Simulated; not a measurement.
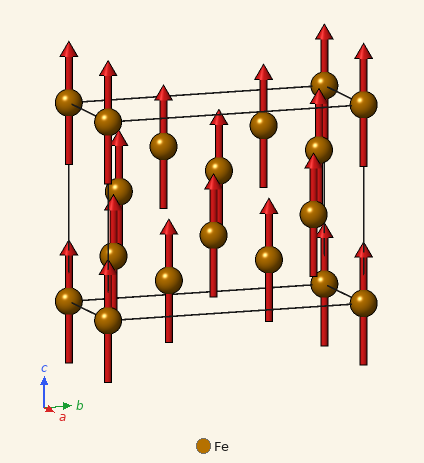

Drawn in the spheres-only manner and seen slightly off an axis. Thin lines show the simulation cell, with boundary atoms drawn in all their periodic places. Arrows are the site magnetic moments above 0.25 μB; longer means larger, and red and blue are up and down (without spin-orbit coupling the axis itself is arbitrary).

This is the state reached for Fe. Setup: DFT PBE, scalar-relativistic, plane waves, PAW; a kinetic-energy cutoff of 420 eV, k-points on a 10×10×8 grid, Gaussian smearing of 0.1 eV, collinear spins.

> What is the magnetic arrangement?

Ferromagnetic (within this cell). Site moments: 11 Fe +2.2 μB. The net spin moment of the whole cell is 23.8 μB, including what lies between the atoms and on sites without an arrow.

Starting structure: a structure as deposited in the Crystallography Open Database. Earlier steps of the study may have refined or changed the cell and positions. An electronic-structure calculation with the program was run on it.

The PBE single point behind this (11 atoms in its input) took 3.8 min of wall time on 4 threads of Arm Neoverse V2, with a peak memory of 4.4 GiB. The host was shared with other jobs. The program was a development build.
